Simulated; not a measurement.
**Sn₁₂O: geometry relaxation (part 1 of 3)**

Sn₁₂O (slab, 13 atoms in the cell), computed with DFT PBE, scalar-relativistic, plane waves, PAW, no spin polarisation.

The structure derives from an entry of the Crystallography Open Database. The input holds or restrains some coordinates. Forces given for the steps count only the free coordinates. It belongs to a series of runs on one base structure; here: O put near a bridge Sn-Sn site.

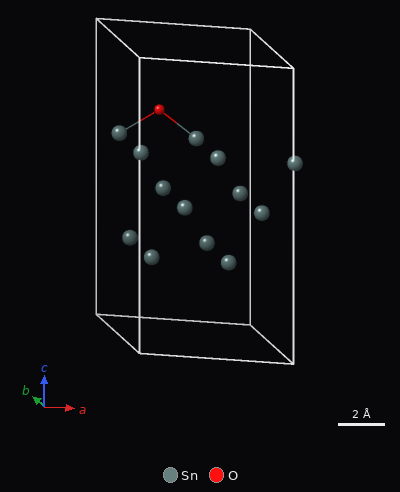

Fig. 1: The starting structure (ball-and-stick view of the cell of the calculation, with the vacuum cut short, seen slightly off an axis). An atom can appear more than once, as a periodic image.

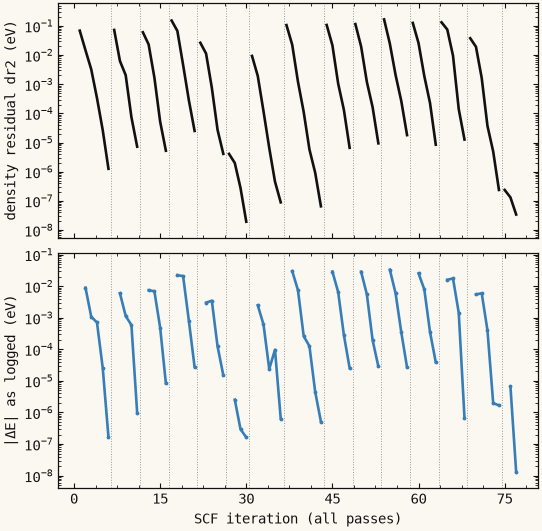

Fig. 2: Convergence of the self-consistent field: density residual dr2 and size of the energy change against the SCF iteration. The dotted lines part the SCF passes of the relaxation: geometry steps, rejected trials and re-solves on a re-selected basis. The 15 passes take 3 to 7 iterations each, 77 in all.

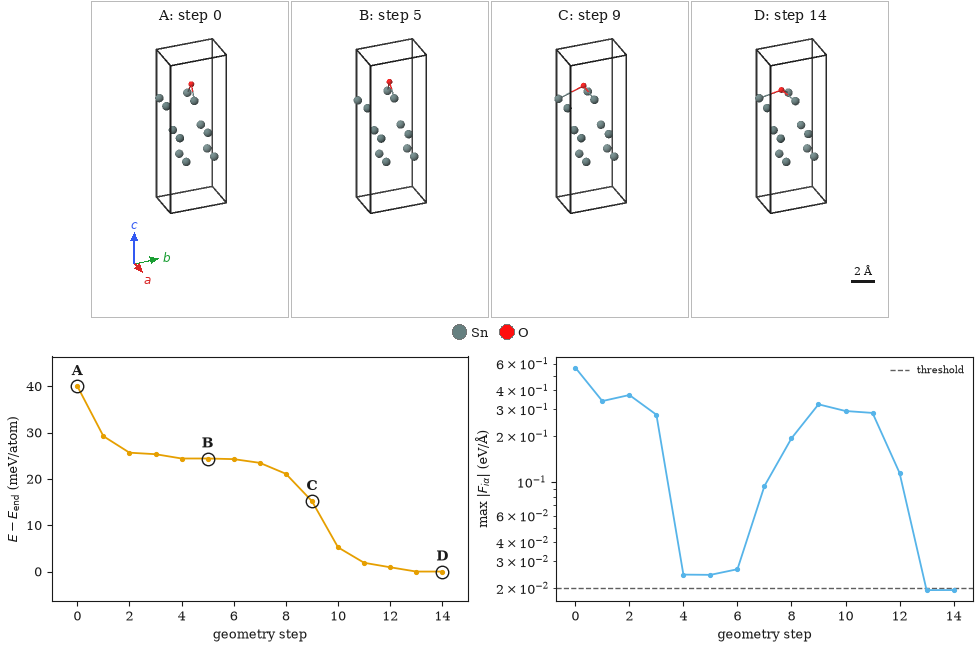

Fig. 3: Frames of the restrained relaxation (ball-and-stick view of the cell of the calculation, with the vacuum cut short, seen slightly off an axis) above the curves, on which the letters mark them (the first geometry is step 0 here and step 1 in the log).

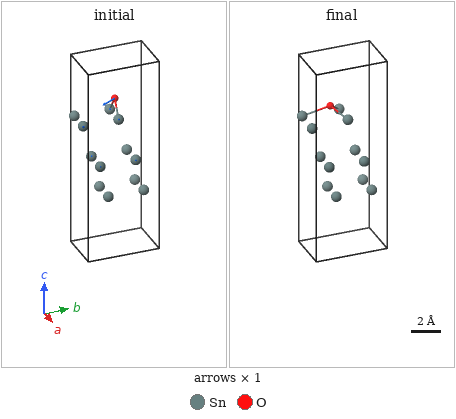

Fig. 4: Before (left) and after (right) the restrained relaxation, at one scale (ball-and-stick view of the cell of the calculation, with the vacuum cut short, seen slightly off an axis). The blue arrows give the displacements, at true length. After 14 geometry steps the energy has fallen by 40.0 meV per atom. The largest force component goes from 0.56 to 0.019 eV/Å. The largest move is that of O13, 1.04 Å. Largest moves by element: O 1.04 Å, Sn 0.18 Å. The cell doesn't change. Among the contacts that change: Sn11–O13 3.156 → 2.145 Å, Sn10–O13 2.054 → 2.150 Å. New bonds form: Sn11–O13 (3.16 → 2.14 Å). Among the angles that change: Sn10–O13–Sn12 111.7° → 114.0°. (Atoms are counted from 1 in the order of the input.)

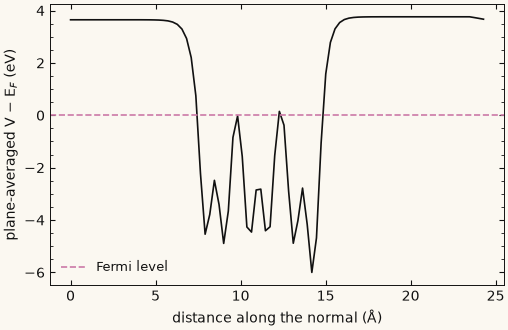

Fig. 5: Plane average of the electrostatic potential energy of an electron across the cell, from the Fermi level. The vacuum level lies 3.76 eV above the Fermi level on the upper side and 3.65 eV on the lower.

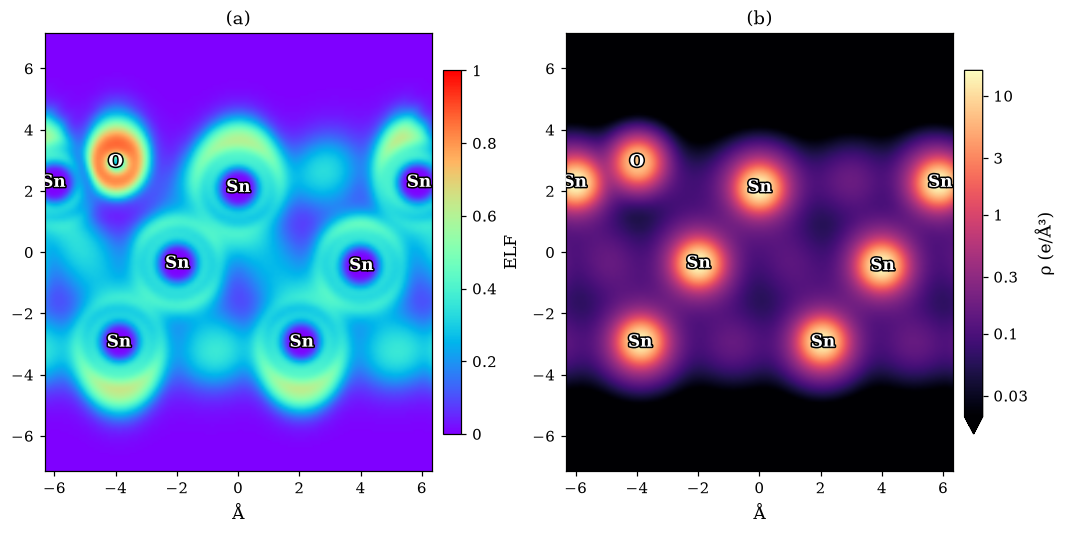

Fig. 6: (a) electron localisation function; (b) valence charge density (pseudo) on the (110) plane of the calculation cell, a cut from vacuum to vacuum. Sn–O (2.15 Å): ρ is about 0.55 e/Å³ halfway; the ELF is about 0.25 at the midpoint; a polar contact without a shared pair, in a metal. The density dies away to nearly zero in the vacuum. In a PAW calculation such maps are meaningful between the atoms, not at the nuclei.

The input that produced these results follows, with the program's output.

## The input
```yaml
crystal:
  lattice:
    - [6.9621636318, 0.0, 0.0]
    - [-3.4810818159, 5.7835839875, 0.0]
    - [0.0, 0.0, 24.5598373007]
  atoms:
    - { symbol: Sn, position: [0.1811358328, 0.3622716657, 0.3460934979] }
    - { symbol: Sn, position: [0.1811358328, 0.8622716657, 0.3460934979] }
    - { symbol: Sn, position: [0.6811358328, 0.3622716657, 0.3460934979] }
    - { symbol: Sn, position: [0.6811358328, 0.8622716657, 0.3460934979] }
    - { symbol: Sn, position: [0.3524380874, 0.7048761748, 0.452381015] }
    - { symbol: Sn, position: [0.3524380874, 0.2048761748, 0.452381015] }
    - { symbol: Sn, position: [0.8524380874, 0.7048761748, 0.452381015] }
    - { symbol: Sn, position: [0.8524380874, 0.2048761748, 0.452381015] }
    - { symbol: Sn, position: [0.5231139994, 0.0462279989, 0.5588064344] }
    - { symbol: Sn, position: [0.5231139994, 0.5462279989, 0.5588064344] }
    - { symbol: Sn, position: [0.0231139994, 0.0462279989, 0.5588064344] }
    - { symbol: Sn, position: [0.0231139994, 0.5462279989, 0.5588064344] }
    - { symbol: O, position: [0.2847578155, 0.5522796098, 0.6068523553] }
basis:
  ecutwfc: 420
kpoints:
  mp_grid: { grid: [5, 5, 1] }
hamiltonian:
  xc: pbe
scf:
  occupations: { method: gaussian, width: 0.1 }
output:
  forces: true
  eigenvalues: true
  write_density: true
  write_potential: true
  elf: true
  volumetric_format: npy
relax:
  adjacent_minimum: "off"
  f_tol: 0.02
  max_steps: 70
  constraints: [{ sites: [0, 1, 2, 3] }]
efield:
  axis: 3
  dipole_correction: true
  ramp_width: 0.04
```

Command:
```bash
dft run input.yaml --threads 4 --pin off --max-ram 10240MiB --backend cpu --events-out ev --progress --plain --runs-dir out
```

## Log
```
Engine: dft, aarch64-unknown-linux-gnu
Pseudopotentials: kind: paw
Pseudopotential: Sn, paw, valence charge 14, recommended cutoff 420 eV (normal), Sn.paw
Pseudopotential: O, paw, valence charge 6, recommended cutoff 420 eV (normal), O.paw
Functional definition: PBE
  parameter kappa = 0.804
  parameter beta = 0.06672455060314922
  exchange = pbe_x(kappa = kappa, mu = beta*pi^2/3)
  correlation = pbe_c(beta = beta)
Crystal: 13 atoms, lattice volume = 988.933 Å³
Basis set: ecut = 420 eV, 19367 PW (Γ), exchange–correlation on 96×96×360 points (8 copies of the dense FFT grid, shifted against one another)
Bands: 105, of which v1, the nominal top of the filled ones, is band 87 counted from 1 (86 counted from 0)
Symmetry: 1 space group operations
Space group: P1 (ITA 1), of the structure as read, at distance tolerance 1.0e-4 Å
k-points: 13 of 25 (time reversal used)
Non-local potential: Sn, projectors of the file, l = 0: 2, l = 1: 2, l = 2: 2, l = 3: 2
Non-local potential: O, projectors of the file, l = 0: 2, l = 1: 2, l = 2: 1
PAW form: soft (Blöchl's): semilocal exchange-correlation on the pseudo side does not see the compensation charge
PAW one-centre angular grid: Sn, 590 points (default); XC on 64 Gauss nodes
PAW one-centre angular grid: O, 110 points (default); XC on 64 Gauss nodes
Initial density: superposition of atomic densities (neutral atoms: chi_scale 0, normalization atom), corrected by the library's trained network
Initial wavefunctions: pseudopotential atomic-orbital guess
Functional: x = pbe(κ = 0.804, μ = 0.2195149727645171), c = pbe(β = 0.06672455060314922)
SCF iter   1: F=—  HF=-72854.644579 eV  |F-HF|=—  |Δ(HF+E_count)|=         —  Δρ=1.60e-3  dr2=6.90e-2  ethr=1.77e-3  p=-0.134 e·Å  D=-2.46e-2 V/Å  ΔV_dip=0.60 eV  dr2_dipole=2.52e-5  V_vac-E_F(+/−)=4.62/4.01 eV  ⟨swp⟩=8.2  Hψ=5510  notcnv=0
efield: sawtooth ramp at fractional position 0.9565 (placed from the atoms, in the widest stretch of the axis that holds none; the zero of the levels goes with the place), width 0.0400; the density the first Hamiltonian is built on has a dipole p = -0.134 e·Å; the dipole correction subtracts the counter field D = -2.46e-2 V/Å, which shifts the + side's vacuum level by +0.60 eV against the − side's; the planar-averaged density in the ramp window peaks in size at 7.0e-6 e/Å³
preconditioner: auto → LDOS  [insulator: Δε(μ)=0.100 eV  Ē_g=18.556 eV  σ=0.100 eV  W_gap=0.52  n_scr=134 (ndim 8)  ℏωp=15.6 eV  f_vac=0.612  D(μ)=5.82/eV (n_scr^D=8)  ε∞_Penn≈1.7  β→1.0]
SCF iter   2: F=—  HF=-72854.635613 eV  |F-HF|=—  |Δ(HF+E_count)|=   8.97e-3  Δρ=1.06e-3  dr2=1.47e-2  ethr=3.97e-5  p=-0.145 e·Å  D=-2.66e-2 V/Å  ΔV_dip=0.65 eV  dr2_dipole=1.50e-5  V_vac-E_F(+/−)=4.45/3.80 eV  ⟨swp⟩=2.2  Hψ=2711  notcnv=0  defer=42
SCF iter   3: F=—  HF=-72854.634537 eV  |F-HF|=—  |Δ(HF+E_count)|=   1.08e-3  Δρ=4.48e-4  dr2=3.26e-3  ethr=8.47e-6  p=-0.151 e·Å  D=-2.76e-2 V/Å  ΔV_dip=0.68 eV  dr2_dipole=1.11e-5  V_vac-E_F(+/−)=4.46/3.78 eV  ⟨swp⟩=2.0  Hψ=2387  notcnv=0  defer=42
SCF iter   4: F=—  HF=-72854.633828 eV  |F-HF|=—  |Δ(HF+E_count)|=   7.10e-4  Δρ=1.66e-4  dr2=3.38e-4  ethr=1.88e-6  p=-0.151 e·Å  D=-2.77e-2 V/Å  ΔV_dip=0.68 eV  dr2_dipole=7.12e-6  V_vac-E_F(+/−)=4.44/3.76 eV  ⟨swp⟩=2.0  Hψ=2385  notcnv=0  defer=42
SCF iter   5: F=—  HF=-72854.633801 eV  |F-HF|=—  |Δ(HF+E_count)|=   2.62e-5  Δρ=3.00e-5  dr2=2.69e-5  ethr=1.94e-7  p=-0.152 e·Å  D=-2.77e-2 V/Å  ΔV_dip=0.68 eV  dr2_dipole=8.12e-7  V_vac-E_F(+/−)=4.44/3.76 eV  ⟨swp⟩=2.0  Hψ=2390  notcnv=0  defer=42
SCF iter   6: F=-72854.633801 eV  HF=-72854.633802 eV  |F-HF|=7.99e-8  |Δ(HF+E_count)|=   1.66e-7  Δρ=8.72e-6  dr2=1.26e-6  ethr=5.75e-9  p=-0.152 e·Å  D=-2.77e-2 V/Å  ΔV_dip=0.68 eV  dr2_dipole=1.28e-9  V_vac-E_F(+/−)=4.43/3.75 eV  ⟨swp⟩=24.5  Hψ=15831  notcnv=0
SCF 1 converged in 6 iterations: F = -72854.633801 eV  dr2 = 1.26e-6
  greatest PAW one-centre occupation: 0.992 electrons in one spin orbital (limit 2), on the Sn atom at site 9 (counted from 0), in its partial waves of l = 2
relax step   1: F+E_penalty+E_count = -72854.63380147 eV  Δ(F+E_penalty+E_count) = +0.000e0 eV  max|allowed force component| = 5.645e-1 eV/Å  Δτ_max = 0.0000 Å  (6 SCF iters, dr2 threshold 1.00e-5 eV, accepted)
Initial density: handed on by an earlier stage of this run
Initial wavefunctions: those handed on with the density
iter 1 solved again at ethr=4.18e-5 eV; its pass at ethr=3.10e-3 eV (dr2=7.28e-2 eV) is discarded
SCF iter   1: F=—  HF=-72854.781902 eV  |F-HF|=—  |Δ(HF+E_count)|=         —  Δρ=1.80e-3  dr2=7.29e-2  ethr=4.18e-5  p=-0.152 e·Å  D=-2.77e-2 V/Å  ΔV_dip=0.68 eV  dr2_dipole=1.54e-2  V_vac-E_F(+/−)=4.43/3.75 eV  ⟨swp⟩=1.9  Hψ=4698  notcnv=0  defer=105
efield: sawtooth ramp at fractional position 0.9565 (handed on by an earlier solve), width 0.0400; the density the first Hamiltonian is built on has a dipole p = -0.152 e·Å; the dipole correction subtracts the counter field D = -2.77e-2 V/Å, which shifts the + side's vacuum level by +0.68 eV against the − side's; the planar-averaged density in the ramp window peaks in size at 3.9e-7 e/Å³
preconditioner: auto → LDOS  [metal: Δε(μ)=0.075 eV  Ē_g=18.558 eV  σ=0.100 eV  W_gap=0.40  n_scr=134 (ndim 8)  ℏωp=15.6 eV  f_vac=0.616  D(μ)=6.46/eV (n_scr^D=22)  β→1.0]
SCF iter   2: F=—  HF=-72854.775937 eV  |F-HF|=—  |Δ(HF+E_count)|=   5.97e-3  Δρ=7.95e-4  dr2=6.27e-3  ethr=4.18e-5  p=-0.139 e·Å  D=-2.55e-2 V/Å  ΔV_dip=0.63 eV  dr2_dipole=7.30e-6  V_vac-E_F(+/−)=4.39/3.77 eV  ⟨swp⟩=2.0  Hψ=2384  notcnv=0  defer=105
SCF iter   3: F=—  HF=-72854.774794 eV  |F-HF|=—  |Δ(HF+E_count)|=   1.14e-3  Δρ=4.14e-4  dr2=2.06e-3  ethr=3.60e-6  p=-0.139 e·Å  D=-2.54e-2 V/Å  ΔV_dip=0.62 eV  dr2_dipole=1.75e-5  V_vac-E_F(+/−)=4.39/3.77 eV  ⟨swp⟩=2.2  Hψ=2432  notcnv=0  defer=108
SCF iter   4: F=—  HF=-72854.774207 eV  |F-HF|=—  |Δ(HF+E_count)|=   5.87e-4  Δρ=8.69e-5  dr2=7.42e-5  ethr=1.18e-6  p=-0.139 e·Å  D=-2.55e-2 V/Å  ΔV_dip=0.63 eV  dr2_dipole=8.13e-7  V_vac-E_F(+/−)=4.39/3.77 eV  ⟨swp⟩=2.0  Hψ=2410  notcnv=0  defer=109
SCF iter   5: F=-72854.774204 eV  HF=-72854.774206 eV  |F-HF|=2.73e-6  |Δ(HF+E_count)|=   9.74e-7  Δρ=2.07e-5  dr2=7.24e-6  ethr=1.14e-8  p=-0.139 e·Å  D=-2.54e-2 V/Å  ΔV_dip=0.62 eV  dr2_dipole=1.63e-10  V_vac-E_F(+/−)=4.39/3.77 eV  ⟨swp⟩=24.8  Hψ=16820  notcnv=0
SCF 2 converged in 5 iterations: F = -72854.774204 eV  dr2 = 7.24e-6
relax step   2: F+E_penalty+E_count = -72854.77420368 eV  Δ(F+E_penalty+E_count) = -1.404e-1 eV  max|allowed force component| = 3.401e-1 eV/Å  Δτ_max = 0.1429 Å  (5 SCF iters, dr2 threshold 1.99e-5 eV, accepted)
[... from here on the SCF iterations and repeated set-up lines of each step are left out, up to the last step ...]
SCF 3 converged in 5 iterations: F = -72854.820515 eV  dr2 = 5.25e-6
relax step   3: F+E_penalty+E_count = -72854.82051503 eV  Δ(F+E_penalty+E_count) = -4.631e-2 eV  max|allowed force component| = 3.728e-1 eV/Å  Δτ_max = 0.1583 Å  (5 SCF iters, dr2 threshold 7.23e-6 eV, accepted)
SCF 4 converged in 5 iterations: F = -72854.824753 eV  dr2 = 2.51e-5
relax step   4: F+E_penalty+E_count = -72854.82475303 eV  Δ(F+E_penalty+E_count) = -4.238e-3 eV  max|allowed force component| = 2.767e-1 eV/Å  Δτ_max = 0.2000 Å  (5 SCF iters, dr2 threshold 5.05e-5 eV, accepted)
SCF 5 converged in 5 iterations: F = -72854.836829 eV  dr2 = 4.10e-6
relax step   5: F+E_penalty+E_count = -72854.83682923 eV  Δ(F+E_penalty+E_count) = -1.208e-2 eV  max|allowed force component| = 2.457e-2 eV/Å  Δτ_max = 0.1429 Å  (5 SCF iters, dr2 threshold 4.21e-5 eV, accepted)
SCF 6 converged in 4 iterations: F = -72854.836832 eV  dr2 = 1.93e-8
relax step   6: F+E_penalty+E_count = -72854.83683196 eV  Δ(F+E_penalty+E_count) = -2.727e-6 eV  max|allowed force component| = 2.448e-2 eV/Å  Δτ_max = 0.0000 Å  (4 SCF iters, accepted)
SCF 7 converged in 6 iterations: F = -72854.838600 eV  dr2 = 8.89e-8
relax step   7: F+E_penalty+E_count = -72854.83860032 eV  Δ(F+E_penalty+E_count) = -1.768e-3 eV  max|allowed force component| = 2.666e-2 eV/Å  Δτ_max = 0.0567 Å  (6 SCF iters, accepted)
SCF 8 converged in 7 iterations: F = -72854.849042 eV  dr2 = 6.51e-8
```

Run time: the PBE relaxation behind this (13 atoms in its input) took 11 min (wall time) on 4 threads of Arm Neoverse V2, with a peak memory of 2.7 GiB. The host was shared with other jobs. The program was a development build.
